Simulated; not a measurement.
# Structure of MoS₂

MoS₂ (space group P6₃/mmc, No. 194), with a = 3.149 Å and c = 12.090 Å. The picture shows the structure after relaxing cell and atoms with PBE with D3(BJ) dispersion.

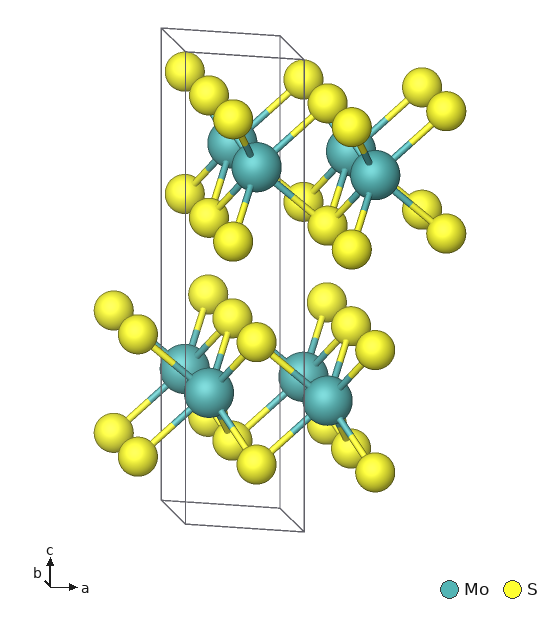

The frame is the conventional cell. Atoms beyond the cell are drawn where they complete the neighbours of those inside.

**By how many S atoms is Mo surrounded, and in which shape?** Six S, at the corners of a trigonal prism, 2.40 Å away.

**And seen from S: to which atoms is it bound?** To three Mo.

**Which formula do these two numbers give?** Each Mo has 6 bonds to S and each S has 3 to Mo, so there are 6/3 = 2 S for each Mo: MoS₂.

Measured cost: 2.7 s on 1 × NVIDIA GB200 (shared by up to 2 runs) with 32 threads of Arm Neoverse V2, shared host (cell relaxation, PBE-D3(BJ), MoS2, 6 atoms, k-mesh 10×10×3, cutoff 420 eV).
